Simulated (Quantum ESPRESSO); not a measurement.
# Structure of TiBr₂

TiBr₂ (space group P3̄m1, No. 164), a = 3.502 Å and c = 7.496 Å. Cell and atoms were relaxed with PBE in Quantum ESPRESSO.

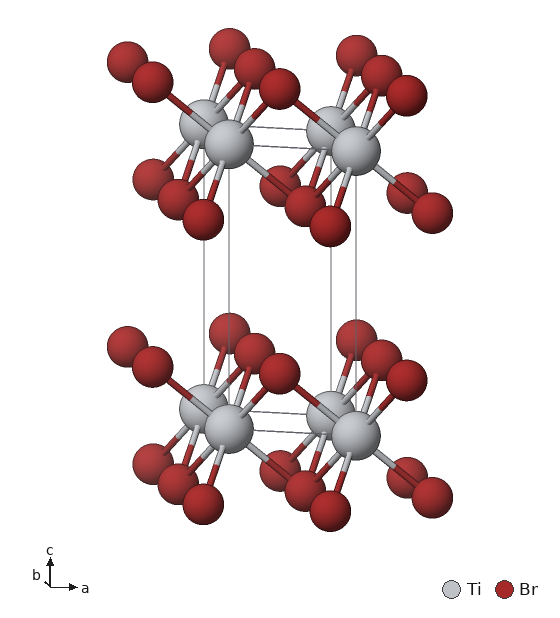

The frame is the conventional cell. Atoms beyond the cell are drawn where they complete the neighbours of those inside.

Each Ti has six Br neighbours, 2.64 Å away, at the corners of a distorted octahedron. The TiBr₆ octahedra share edges with one another. Each Br is bound to three Ti. The bonds drawn link the atoms into layers; none run from one layer to the next.

The conventional cell holds 1 formula unit in 79.6 Å³, which makes a density of 4.33 g/cm³.

Cost of the run (Quantum ESPRESSO's pw.x, cell relaxation, PBE, TiBr2, 3 atoms, k-mesh 9×9×6, cutoff 612.3 eV): 3.5 min of wall time on 4 MPI ranks of Intel Xeon at 2.30GHz, shared host.

[This study's Quantum ESPRESSO runs used version 7.5.]
